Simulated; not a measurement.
**Pt: a line through an energy map**

Aim: follow the energy of Pt (P6_3/mmc, No. 194; 2 atoms in the cell) along one coordinate, total spin moment of the cell, held fixed, with the other held at volume per atom = 17.53 Å³.

This is Pt in the hcp structure; at room conditions it is fcc.

Program: an electronic-structure code. Level of theory: DFT LDA, scalar-relativistic, plane waves, PAW. These are calculated values, not measurements.

59 further runs of the same task are left out: 59 set aside as unsound or not needed. Runs told in other sessions of the task aren't counted.

### 1 The starting structure

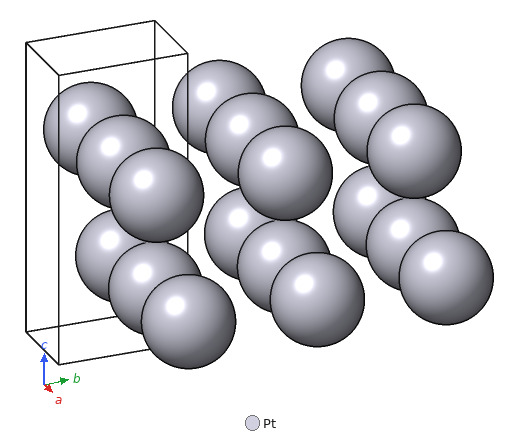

Start, viewed slightly off an axis; platinum light grey. 3×3×1 cells are drawn.

Structure file:

```
Pt
1.0
     2.70829    0.00000    0.00000
    -1.35415    2.34545    0.00000
     0.00000    0.00000    4.67651
Pt
2
Direct
  0.66667 0.33333 0.75000
  0.33333 0.66667 0.25000
```

It goes back to an entry of the Materials Project, which need not be the stable form.

This cell was relaxed beforehand with the same method: volume 14.85 Å³/atom, gap on the mesh none (metal).

### 2 The scan

The energy is mapped over volume and a fixed ferromagnetic moment.

The axes are (1) volume per atom: 9 values from 12.18 to 17.53 Å³; (2) total spin moment of the cell, held fixed: 11 values from 0.0 to 1.0 μB.

Nothing else is relaxed (shape and fractional coordinates fixed). Points are written as (first, second).

### 3 Grid point (17.53 Å³, 0.0 μB)

input.yaml reads:

```yaml
crystal:
  lattice:
    - [2.8619386323, 0.0, 0.0]
    - [-1.4309693161, 2.4785115596, 0.0]
    - [0.0, 0.0, 4.941813102]
  atoms:
    - { symbol: Pt, position: [0.6666666667, 0.3333333333, 0.75] }
    - { symbol: Pt, position: [0.3333333333, 0.6666666667, 0.25] }
basis:
  ecutwfc: 420
kpoints:
  mp_grid: { grid: [21, 21, 10] }
hamiltonian:
  xc: lda
  pseudopotentials: { kind: paw, paw: { folder: soft_1 } }
scf:
  occupations: { method: gaussian, width: 0.15 }
  lower_state_search: "off"
output:
  forces: true
  stress: true
  eigenvalues: true
```

Command:

```bash
$ dft run input.yaml --threads 2 --pin off --max-ram 4096MiB --backend cpu --events-out ev --progress --plain --runs-dir out
```

Output (excerpt; [...] marks lines left out):

```text
Warning: <dir> the record states the generating functional pbe (its physics header spells it `PBE`), which answers neither for hamiltonian.xc's functional nor for the lda family's — results may be inconsistent (PPs are generated against a specific XC)
Warning: RAYON_NUM_THREADS=2 ignored (pool sized by the plan → 2); use --threads N
[...]
Pseudopotentials: kind: paw
Pseudopotential: Pt, paw, valence charge 18, recommended cutoff 420 eV (normal), <dir>
Functional definition: SPW92
[...]
Crystal: 2 atoms, lattice volume = 35.054 Å³
Basis set: ecut = 420 eV, 713 PW (Γ)
Bands: 22, of which v1, the nominal top of the filled ones, is band 18 counted from 1 (17 counted from 0)
Symmetry: 24 space group operations
Space group: P63/mmc (ITA 194), of the structure as read, at distance tolerance 3.3e-5 Å
k-points: 288 of 4410
[...]
SCF iter   1: F=—  HF=-24492.727104 eV  |F-HF|=—  |Δ(HF+E_count)|=         —  Δρ=8.82e-2  dr2=2.86e0  ethr=3.10e-3  ⟨swp⟩=4.2  Hψ=23140  notcnv=0
[...]
SCF iter   7: F=-24491.807587 eV  HF=-24491.807587 eV  |F-HF|=2.11e-8  |Δ(HF+E_count)|=   9.43e-8  Δρ=1.53e-5  dr2=4.79e-8  ethr=2.78e-10  ⟨swp⟩=4.6  Hψ=23360  notcnv=0
[...]
SCF converged after 7 iterations
Free energy (F): -24491.807587 eV
[...]
E sigma→0 (E₀):  -24491.781017 eV
Entropy (-TS):   -0.053140 eV (-26.570 meV/atom)
Fermi energy:    18.690342 eV
[...]
--- Forces (eV/Å), atoms counted from 1 ---
  atom   1  Pt     0.00000000    -0.00000000     0.00000000
  atom   2  Pt    -0.00000000     0.00000000     0.00000000
[...]
--- Stress (GPa, compression-positive) ---
      -32.992017       0.000000       0.000000
        0.000000     -32.992017       0.000000
        0.000000       0.000000     -29.586519
  P = ⅓ Tr σ = -31.8569 GPa (-318.569 kbar)
--- Band table (eV; the first three rows and the last of 288) ---
  k-point 0: bands = ["-79.4915", "-79.4802", "-33.5216", "-33.4262", "-33.4262", "-33.3982", "-33.3982", "-33.2997", "9.9743", "12.5552", "15.3731", "15.7958", "15.7958", "16.1063", "16.1063", "17.1526", "17.1526", "18.4179", "18.5121", "18.5121", "22.7254", "33.8859"]
[...]
```

It took 2.4 s on 2 threads of Intel Xeon 6975P-C (Granite Rapids), shared host; peak memory 0.49 GiB.

### 4 Point (17.53 Å³, 0.1 μB)

Changes to input.yaml since step 3:

```diff
@@ -6,4 +6,4 @@
   atoms:
-    - { symbol: Pt, position: [0.6666666667, 0.3333333333, 0.75] }
-    - { symbol: Pt, position: [0.3333333333, 0.6666666667, 0.25] }
+    - { symbol: Pt, position: [0.6666666667, 0.3333333333, 0.75], spin: 0.05 }
+    - { symbol: Pt, position: [0.3333333333, 0.6666666667, 0.25], spin: 0.05 }
 basis:
@@ -22 +22,6 @@
   eigenvalues: true
+  populations: true
+magnetization:
+  spin_polarized: true
+  initial_magnetization: 0.1
+  spin_locking: { lock_magnetization: hard }
```

Command:

```bash
$ dft run input.yaml --threads 2 --pin off --max-ram 4096MiB --backend cpu --events-out ev --progress --plain --runs-dir out
```

Output (excerpt; [...] marks lines left out):

```text
Warning: <dir> the record states the generating functional pbe (its physics header spells it `PBE`), which answers neither for hamiltonian.xc's functional nor for the lda family's — results may be inconsistent (PPs are generated against a specific XC)
Warning: output.stress: scf.convergence.dr2_threshold = 1e-7 eV (the SCF's general default) is looser than the 2e-10 eV advised for a printed stress (1e-10 eV for each atom of the cell: 2). What an SCF threshold leaves in a stress goes as its square root, and in the free energy as the [...]
Warning: RAYON_NUM_THREADS=2 ignored (pool sized by the plan → 2); use --threads N
[...]
[... 3 set-up lines as earlier in the session ...]
[...]
Crystal: 2 atoms, lattice volume = 35.054 Å³
Basis set: ecut = 420 eV, 713 PW (Γ)
Bands: 23, of which v1, the nominal top of the filled ones, is band 18 counted from 1 (17 counted from 0)
[... 2 set-up lines as earlier in the session ...]
[...]
an eigenvalue changed by more than its tolerance at an iteration that met the thresholds in force, so the SCF went on 1 time: the last check found none over its tolerance
Magnetization: 0.1000 μB (18.0500 up, 17.9500 down)
Absolute magnetization: 0.1011 μB (∫|ρ↑−ρ↓|, with the PAW one-centre terms)
Spin contamination: 0.0000 ħ² per cell (⟨S²⟩ above its minimum at these occupations)
Per-site moments (μB) at R_I (Å): [(0.04937367884396119, 1.1805496858132967), (0.049373678843961384, 1.1805496858132967)]
Free energy (F): -24491.807317 eV
[...]
E sigma→0 (E₀):  -24491.780819 eV
Entropy (-TS):   -0.052996 eV (-26.498 meV/atom)
Fermi energy:    18.690642 (↑ 18.696041, ↓ 18.685242) eV
[...]
--- Forces (eV/Å), atoms counted from 1 ---
  atom   1  Pt     0.00000000    -0.00000000     0.00000000
  atom   2  Pt    -0.00000000     0.00000000     0.00000000
[...]
--- Stress (GPa, compression-positive) ---
      -32.975814       0.000000       0.000000
        0.000000     -32.975814       0.000000
        0.000000       0.000000     -29.596463
  P = ⅓ Tr σ = -31.8494 GPa (-318.494 kbar)
--- Band table (eV; the first three rows and the last of 576) ---
[... band rows left out ...]
[...]
--- Löwdin populations: 2 sites ---
  site symbol       q [e]    m [muB]
     0     Pt     17.8639     0.0505
     1     Pt     17.8639     0.0505
  spilling = 0.007562 (of n_electrons = 36.000000)
```

Wall time 7.3 s (2 threads of Intel Xeon 6975P-C (Granite Rapids), shared host); peak memory 0.6 GiB.

### 5 The run at (17.53 Å³, 0.2 μB)

Changes to input.yaml since step 4:

```diff
@@ -6,4 +6,4 @@
   atoms:
-    - { symbol: Pt, position: [0.6666666667, 0.3333333333, 0.75], spin: 0.05 }
-    - { symbol: Pt, position: [0.3333333333, 0.6666666667, 0.25], spin: 0.05 }
+    - { symbol: Pt, position: [0.6666666667, 0.3333333333, 0.75], spin: 0.1 }
+    - { symbol: Pt, position: [0.3333333333, 0.6666666667, 0.25], spin: 0.1 }
 basis:
@@ -25,3 +25,3 @@
   spin_polarized: true
-  initial_magnetization: 0.1
+  initial_magnetization: 0.2
   spin_locking: { lock_magnetization: hard }
```

Command:

```bash
$ dft run input.yaml --threads 2 --pin off --max-ram 4096MiB --backend cpu --events-out ev --progress --plain --runs-dir out
```

Output (excerpt; [...] marks lines left out):

```text
Warning: <dir> the record states the generating functional pbe (its physics header spells it `PBE`), which answers neither for hamiltonian.xc's functional nor for the lda family's — results may be inconsistent (PPs are generated against a specific XC)
Warning: output.stress: scf.convergence.dr2_threshold = 1e-7 eV (the SCF's general default) is looser than the 2e-10 eV advised for a printed stress (1e-10 eV for each atom of the cell: 2). What an SCF threshold leaves in a stress goes as its square root, and in the free energy as the [...]
Warning: RAYON_NUM_THREADS=2 ignored (pool sized by the plan → 2); use --threads N
[...]
[... 3 set-up lines as earlier in the session ...]
[...]
Crystal: 2 atoms, lattice volume = 35.054 Å³
Basis set: ecut = 420 eV, 713 PW (Γ)
Bands: 23, of which v1, the nominal top of the filled ones, is band 18 counted from 1 (17 counted from 0)
[... 2 set-up lines as earlier in the session ...]
[...]
an eigenvalue changed by more than its tolerance at an iteration that met the thresholds in force, so the SCF went on 1 time: the last check found none over its tolerance
Magnetization: 0.2000 μB (18.1000 up, 17.9000 down)
Absolute magnetization: 0.2022 μB (∫|ρ↑−ρ↓|, with the PAW one-centre terms)
Spin contamination: 0.0001 ħ² per cell (⟨S²⟩ above its minimum at these occupations)
Per-site moments (μB) at R_I (Å): [(0.09874498646074327, 1.1805496858132967), (0.09874498646074273, 1.1805496858132967)]
Free energy (F): -24491.806501 eV
[...]
E sigma→0 (E₀):  -24491.780223 eV
Entropy (-TS):   -0.052557 eV (-26.278 meV/atom)
Fermi energy:    18.691409 (↑ 18.702379, ↓ 18.680438) eV
[...]
--- Forces (eV/Å), atoms counted from 1 ---
  atom   1  Pt     0.00000000    -0.00000000     0.00000000
  atom   2  Pt    -0.00000000     0.00000000     0.00000000
[...]
--- Stress (GPa, compression-positive) ---
      -32.928758      -0.000000       0.000000
        0.000000     -32.928758       0.000000
        0.000000       0.000000     -29.624146
  P = ⅓ Tr σ = -31.8272 GPa (-318.272 kbar)
--- Band table (eV; the first three rows and the last of 576) ---
[... band rows left out ...]
[...]
--- Löwdin populations: 2 sites ---
  site symbol       q [e]    m [muB]
     0     Pt     17.8639     0.1009
     1     Pt     17.8639     0.1009
  spilling = 0.007562 (of n_electrons = 36.000000)
```

Run time: 7.4 s. Hardware: 2 threads of Intel Xeon 6975P-C (Granite Rapids), shared host; peak memory 0.61 GiB.

### 6 Grid point (17.53 Å³, 0.3 μB)

Changes to input.yaml since step 5:

```diff
@@ -6,4 +6,4 @@
   atoms:
-    - { symbol: Pt, position: [0.6666666667, 0.3333333333, 0.75], spin: 0.1 }
-    - { symbol: Pt, position: [0.3333333333, 0.6666666667, 0.25], spin: 0.1 }
+    - { symbol: Pt, position: [0.6666666667, 0.3333333333, 0.75], spin: 0.15 }
+    - { symbol: Pt, position: [0.3333333333, 0.6666666667, 0.25], spin: 0.15 }
 basis:
@@ -25,3 +25,3 @@
   spin_polarized: true
-  initial_magnetization: 0.2
+  initial_magnetization: 0.3
   spin_locking: { lock_magnetization: hard }
```

Command:

```bash
$ dft run input.yaml --threads 2 --pin off --max-ram 4096MiB --backend cpu --events-out ev --progress --plain --runs-dir out
```

Output (excerpt; [...] marks lines left out):

```text
[...]
SCF converged after 8 iterations
Stability checked in part: among states of this total moment the steps that led to this state did not find it unstable. No probe was made; neither looks for a lower state of another moment (fixed_total_moment; see scf.lower_state_search)
an eigenvalue changed by more than its tolerance at an iteration that met the thresholds in force, so the SCF went on 1 time: the last check found none over its tolerance
Magnetization: 0.3000 μB (18.1500 up, 17.8500 down)
Absolute magnetization: 0.3033 μB (∫|ρ↑−ρ↓|, with the PAW one-centre terms)
Spin contamination: 0.0001 ħ² per cell (⟨S²⟩ above its minimum at these occupations)
Per-site moments (μB) at R_I (Å): [(0.1481113808751349, 1.1805496858132967), (0.14811138087513462, 1.1805496858132967)]
Free energy (F): -24491.805112 eV
[...]
E sigma→0 (E₀):  -24491.779194 eV
Entropy (-TS):   -0.051836 eV (-25.918 meV/atom)
Fermi energy:    18.692717 (↑ 18.709605, ↓ 18.675829) eV
[...]
--- Forces (eV/Å), atoms counted from 1 ---
  atom   1  Pt     0.00000000    -0.00000000     0.00000000
  atom   2  Pt     0.00000000     0.00000000     0.00000000
[...]
--- Stress (GPa, compression-positive) ---
      -32.849652       0.000000       0.000000
        0.000000     -32.849652       0.000000
        0.000000       0.000000     -29.670699
  P = ⅓ Tr σ = -31.7900 GPa (-317.900 kbar)
--- Band table (eV; the first three rows and the last of 576) ---
  k-point 0 ↑: bands = ["-79.5300", "-79.5187", "-33.5700", "-33.4701", "-33.4701", "-33.4421", "-33.4421", "-33.3484", "9.9587", "12.5261", "15.3276", "15.7558", "15.7558", "16.0654", "16.0654", "17.1078", "17.1078", "18.4058", "18.4650", "18.4650", "22.6840", "33.8765", "34.3784"]
[...]
--- Löwdin populations: 2 sites ---
  site symbol       q [e]    m [muB]
     0     Pt     17.8639     0.1514
     1     Pt     17.8639     0.1514
  spilling = 0.007564 (of n_electrons = 36.000000)
```

It took 7.7 s on 2 threads of Intel Xeon 6975P-C (Granite Rapids), shared host; peak memory 0.61 GiB.

### 7 Point (17.53 Å³, 0.4 μB)

Changes to input.yaml since step 6:

```diff
@@ -6,4 +6,4 @@
   atoms:
-    - { symbol: Pt, position: [0.6666666667, 0.3333333333, 0.75], spin: 0.15 }
-    - { symbol: Pt, position: [0.3333333333, 0.6666666667, 0.25], spin: 0.15 }
+    - { symbol: Pt, position: [0.6666666667, 0.3333333333, 0.75], spin: 0.2 }
+    - { symbol: Pt, position: [0.3333333333, 0.6666666667, 0.25], spin: 0.2 }
 basis:
@@ -25,3 +25,3 @@
   spin_polarized: true
-  initial_magnetization: 0.3
+  initial_magnetization: 0.4
   spin_locking: { lock_magnetization: hard }
```

Command:

```bash
$ dft run input.yaml --threads 2 --pin off --max-ram 4096MiB --backend cpu --events-out ev --progress --plain --runs-dir out
```

Output (excerpt; [...] marks lines left out):

```text
[...]
SCF converged after 8 iterations
Stability checked in part: among states of this total moment the steps that led to this state did not find it unstable. No probe was made; neither looks for a lower state of another moment (fixed_total_moment; see scf.lower_state_search)
an eigenvalue changed by more than its tolerance at an iteration that met the thresholds in force, so the SCF went on 1 time: the last check found none over its tolerance
Magnetization: 0.4000 μB (18.2000 up, 17.8000 down)
Absolute magnetization: 0.4043 μB (∫|ρ↑−ρ↓|, with the PAW one-centre terms)
Spin contamination: 0.0002 ħ² per cell (⟨S²⟩ above its minimum at these occupations)
Per-site moments (μB) at R_I (Å): [(0.19746983254626305, 1.1805496858132967), (0.19746983254626282, 1.1805496858132967)]
Free energy (F): -24491.803106 eV
[...]
E sigma→0 (E₀):  -24491.777684 eV
Entropy (-TS):   -0.050845 eV (-25.422 meV/atom)
Fermi energy:    18.694616 (↑ 18.717948, ↓ 18.671284) eV
[...]
--- Forces (eV/Å), atoms counted from 1 ---
  atom   1  Pt     0.00000000    -0.00000000     0.00000000
  atom   2  Pt    -0.00000000     0.00000000     0.00000000
[...]
--- Stress (GPa, compression-positive) ---
      -32.737668       0.000000       0.000000
        0.000000     -32.737668       0.000000
        0.000000       0.000000     -29.736544
  P = ⅓ Tr σ = -31.7373 GPa (-317.373 kbar)
--- Band table (eV; the first three rows and the last of 576) ---
  k-point 0 ↑: bands = ["-79.5426", "-79.5313", "-33.5871", "-33.4840", "-33.4840", "-33.4560", "-33.4560", "-33.3655", "9.9535", "12.5168", "15.3125", "15.7432", "15.7432", "16.0526", "16.0526", "17.0924", "17.0924", "18.4013", "18.4488", "18.4488", "22.6701", "33.8737", "34.3743"]
[...]
--- Löwdin populations: 2 sites ---
  site symbol       q [e]    m [muB]
     0     Pt     17.8638     0.2019
     1     Pt     17.8638     0.2019
  spilling = 0.007565 (of n_electrons = 36.000000)
```

Wall time 7.2 s (2 threads of Intel Xeon 6975P-C (Granite Rapids), shared host); peak memory 0.61 GiB.

### 8 The run at (17.53 Å³, 0.5 μB)

Changes to input.yaml since step 7:

```diff
@@ -6,4 +6,4 @@
   atoms:
-    - { symbol: Pt, position: [0.6666666667, 0.3333333333, 0.75], spin: 0.2 }
-    - { symbol: Pt, position: [0.3333333333, 0.6666666667, 0.25], spin: 0.2 }
+    - { symbol: Pt, position: [0.6666666667, 0.3333333333, 0.75], spin: 0.25 }
+    - { symbol: Pt, position: [0.3333333333, 0.6666666667, 0.25], spin: 0.25 }
 basis:
@@ -25,3 +25,3 @@
   spin_polarized: true
-  initial_magnetization: 0.4
+  initial_magnetization: 0.5
   spin_locking: { lock_magnetization: hard }
```

Command:

```bash
$ dft run input.yaml --threads 2 --pin off --max-ram 4096MiB --backend cpu --events-out ev --progress --plain --runs-dir out
```

Output (excerpt; [...] marks lines left out):

```text
Warning: <dir> the record states the generating functional pbe (its physics header spells it `PBE`), which answers neither for hamiltonian.xc's functional nor for the lda family's — results may be inconsistent (PPs are generated against a specific XC)
Warning: output.stress: scf.convergence.dr2_threshold = 1e-7 eV (the SCF's general default) is looser than the 2e-10 eV advised for a printed stress (1e-10 eV for each atom of the cell: 2). What an SCF threshold leaves in a stress goes as its square root, and in the free energy as the [...]
Warning: RAYON_NUM_THREADS=2 ignored (pool sized by the plan → 2); use --threads N
[...]
[... 3 set-up lines as earlier in the session ...]
[...]
Crystal: 2 atoms, lattice volume = 35.054 Å³
Basis set: ecut = 420 eV, 713 PW (Γ)
Bands: 23, of which v1, the nominal top of the filled ones, is band 18 counted from 1 (17 counted from 0)
[... 2 set-up lines as earlier in the session ...]
[...]
an eigenvalue changed by more than its tolerance at an iteration that met the thresholds in force, so the SCF went on 1 time: the last check found none over its tolerance
Magnetization: 0.5000 μB (18.2500 up, 17.7500 down)
Absolute magnetization: 0.5054 μB (∫|ρ↑−ρ↓|, with the PAW one-centre terms)
Spin contamination: 0.0004 ħ² per cell (⟨S²⟩ above its minimum at these occupations)
Per-site moments (μB) at R_I (Å): [(0.2468161313756287, 1.1805496858132967), (0.24681613137562872, 1.1805496858132967)]
Free energy (F): -24491.800421 eV
[...]
E sigma→0 (E₀):  -24491.775628 eV
Entropy (-TS):   -0.049586 eV (-24.793 meV/atom)
Fermi energy:    18.697191 (↑ 18.727686, ↓ 18.666695) eV
[...]
--- Forces (eV/Å), atoms counted from 1 ---
  atom   1  Pt     0.00000000    -0.00000000     0.00000000
  atom   2  Pt    -0.00000000     0.00000000     0.00000000
[...]
--- Stress (GPa, compression-positive) ---
      -32.592014       0.000000       0.000000
       -0.000000     -32.592014       0.000000
        0.000000       0.000000     -29.821910
  P = ⅓ Tr σ = -31.6686 GPa (-316.686 kbar)
--- Band table (eV; the first three rows and the last of 576) ---
[... band rows left out ...]
[...]
--- Löwdin populations: 2 sites ---
  site symbol       q [e]    m [muB]
     0     Pt     17.8638     0.2523
     1     Pt     17.8638     0.2523
  spilling = 0.007567 (of n_electrons = 36.000000)
```

Wall time 7.4 s (2 threads of Intel Xeon 6975P-C (Granite Rapids), shared host); peak memory 0.61 GiB.

### 9 Grid point (17.53 Å³, 0.6 μB)

Changes to input.yaml since step 8:

```diff
@@ -6,4 +6,4 @@
   atoms:
-    - { symbol: Pt, position: [0.6666666667, 0.3333333333, 0.75], spin: 0.25 }
-    - { symbol: Pt, position: [0.3333333333, 0.6666666667, 0.25], spin: 0.25 }
+    - { symbol: Pt, position: [0.6666666667, 0.3333333333, 0.75], spin: 0.3 }
+    - { symbol: Pt, position: [0.3333333333, 0.6666666667, 0.25], spin: 0.3 }
 basis:
@@ -25,3 +25,3 @@
   spin_polarized: true
-  initial_magnetization: 0.5
+  initial_magnetization: 0.6
   spin_locking: { lock_magnetization: hard }
```

Command:

```bash
$ dft run input.yaml --threads 2 --pin off --max-ram 4096MiB --backend cpu --events-out ev --progress --plain --runs-dir out
```

Output (excerpt; [...] marks lines left out):

```text
Warning: <dir> the record states the generating functional pbe (its physics header spells it `PBE`), which answers neither for hamiltonian.xc's functional nor for the lda family's — results may be inconsistent (PPs are generated against a specific XC)
Warning: output.stress: scf.convergence.dr2_threshold = 1e-7 eV (the SCF's general default) is looser than the 2e-10 eV advised for a printed stress (1e-10 eV for each atom of the cell: 2). What an SCF threshold leaves in a stress goes as its square root, and in the free energy as the [...]
Warning: RAYON_NUM_THREADS=2 ignored (pool sized by the plan → 2); use --threads N
[...]
[... 3 set-up lines as earlier in the session ...]
[...]
Crystal: 2 atoms, lattice volume = 35.054 Å³
Basis set: ecut = 420 eV, 713 PW (Γ)
Bands: 23, of which v1, the nominal top of the filled ones, is band 18 counted from 1 (17 counted from 0)
[... 2 set-up lines as earlier in the session ...]
[...]
an eigenvalue changed by more than its tolerance at an iteration that met the thresholds in force, so the SCF went on 1 time: the last check found none over its tolerance
Magnetization: 0.6000 μB (18.3000 up, 17.7000 down)
Absolute magnetization: 0.6064 μB (∫|ρ↑−ρ↓|, with the PAW one-centre terms)
Spin contamination: 0.0005 ħ² per cell (⟨S²⟩ above its minimum at these occupations)
Per-site moments (μB) at R_I (Å): [(0.2961436982847037, 1.1805496858132967), (0.2961436982847037, 1.1805496858132967)]
Free energy (F): -24491.796975 eV
[...]
E sigma→0 (E₀):  -24491.772950 eV
Entropy (-TS):   -0.048050 eV (-24.025 meV/atom)
Fermi energy:    18.700575 (↑ 18.739178, ↓ 18.661971) eV
[...]
--- Forces (eV/Å), atoms counted from 1 ---
  atom   1  Pt    -0.00000000    -0.00000000     0.00000000
  atom   2  Pt    -0.00000000     0.00000000     0.00000000
[...]
--- Stress (GPa, compression-positive) ---
      -32.412254       0.000000       0.000000
        0.000000     -32.412254       0.000000
        0.000000       0.000000     -29.926579
  P = ⅓ Tr σ = -31.5837 GPa (-315.837 kbar)
--- Band table (eV; the first three rows and the last of 576) ---
[... band rows left out ...]
[...]
--- Löwdin populations: 2 sites ---
  site symbol       q [e]    m [muB]
     0     Pt     17.8637     0.3027
     1     Pt     17.8637     0.3027
  spilling = 0.007570 (of n_electrons = 36.000000)
```

Wall time 7.4 s (2 threads of Intel Xeon 6975P-C (Granite Rapids), shared host); peak memory 0.61 GiB.

[end of part 1 of 2]
